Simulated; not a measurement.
# Atoms in Gd₂Cl₃

Gd₂Cl₃ in the monoclinic space group C2/m; a = 15.082 Å, b = 3.882 Å, c = 10.195 Å and β = 117.6°. The picture shows the structure after relaxing cell and atoms with PBEsol.

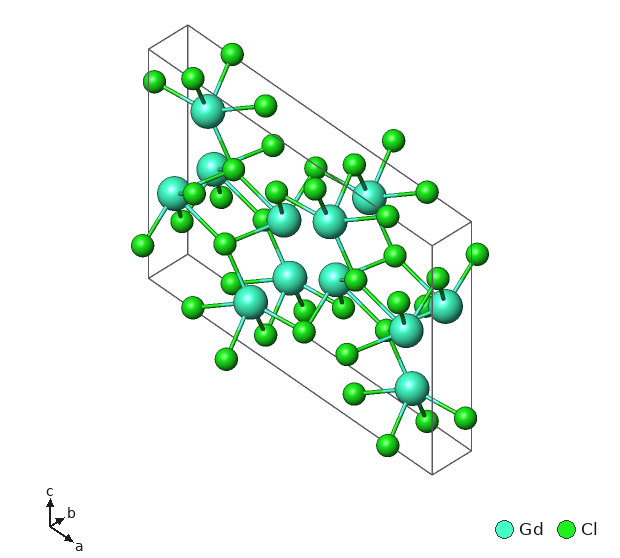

Thin lines mark the conventional cell. Atoms beyond the cell are drawn where they complete the neighbours of those inside.

Around each Gd lie five Cl, 2.71–3.06 Å away. Taken together, the bonds run through the whole crystal in three dimensions.

The conventional cell holds 4 formula units in 529.0 Å³, which makes a density of 5.28 g/cm³. The structure is taken as given: this run doesn't tell whether it is the form that the compound takes at room conditions.

The run (cell relaxation, PBEsol, spin-polarised, Gd2Cl3, 10 atoms, k-mesh 10×10×5, cutoff 420 eV) took 16 min on 4 threads of Arm Neoverse V2, shared host.
